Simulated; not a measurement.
## Single-point calculation of C2H3LiS

- system: C2H3LiS
- method: RKS r2SCAN-D4/def2-TZVPP

The geometry comes from this level: PBE0-D4/def2-TZVP.

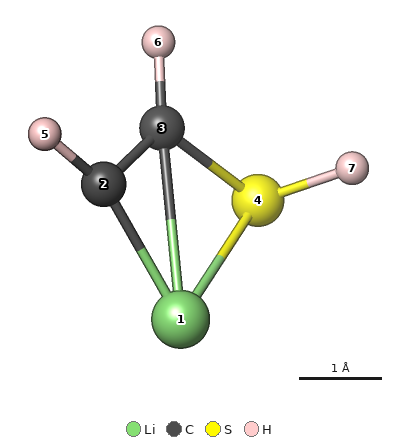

*The structure as given in the input (ball-and-stick view, seen at a tilt; atoms are numbered from 1 in the order of the input). Sticks mark near contacts.*

## Input file
```yaml
crystal:
  periodic: [false, false, false]
  atoms:
    - {symbol: Li, position_ang: [-0.718889, -1.587295, -0.561630]}
    - {symbol: C, position_ang: [0.288058, -0.604494, 0.779474]}
    - {symbol: C, position_ang: [0.217591, 0.555622, 0.129486]}
    - {symbol: S, position_ang: [-0.840558, 0.669744, -1.356806]}
    - {symbol: H, position_ang: [0.885257, -0.541013, 1.692795]}
    - {symbol: H, position_ang: [0.647462, 1.525824, 0.382190]}
    - {symbol: H, position_ang: [0.103753, 0.734282, -2.316166]}
basis:
  gaussian: {orbitals: def2-TZVPP}
hamiltonian: {xc: r2scan, dispersion: d4}
```

Launch command:
```bash
dft run in.yaml --threads 2 --pin off --events-out ev --progress --plain --max-ram 4352MiB
```

## What the program printed
```
Functional definition: r2SCAN
  name "r2SCAN"
  cite "Furness, Kaplan, Ning, Perdew & Sun, J. Phys. Chem. Lett. 11, 8208 (2020) doi:10.1021/acs.jpclett.0c02405"
  cite "Furness, Kaplan, Ning, Perdew & Sun, J. Phys. Chem. Lett. 11, 9248 (2020) doi:10.1021/acs.jpclett.0c03077"
  parent r2scan
  parameter k0 = 0.174
  parameter k1 = 0.065
  parameter a1 = 4.9479
  exchange = r2scan_x(k0 = k0, k1 = k1, a1 = a1)
  correlation = r2scan_c
966 factors; their error is unknown
mean field evaluation 1: about -13149.3268 eV, gradient 6.6e1 eV
mean field evaluation 2: about -13066.8420 eV, gradient 1.4e2 eV
mean field evaluation 4: about -13160.4554 eV, gradient 1.2e1 eV
mean field evaluation 8: about -13160.8408 eV, gradient 2.1e-1 eV
mean field evaluation 16: about -13160.8284 eV, gradient 8.8e-4 eV
mean field -13160.82837617 eV, -483.6515220943 hartree, gradient 2.9e-5 eV, S^2 0.000000; 0 other end points of the search recorded, 0 dependent functions left out
reference -13160.82839366 eV, -483.6515227372 hartree; 17, 17 occupied and 148, 148 virtual orbitals, 966 factors
Total energy: -13160.85812915 eV, -483.6526154961 hartree
```

## Results in brief

```csv
quantity,value
outcome,converged
total energy,−13160.8581 eV
mean-field energy,−13160.8284 eV
dispersion energy,−0.0297 eV
SCF solution under orbital rotations,stable
hardware,"2 threads of Arm Neoverse V1, 23 GiB of memory available, shared host"
wall time,4.2 s (CPU time 7.9 s)
peak memory,0.19 GiB
```
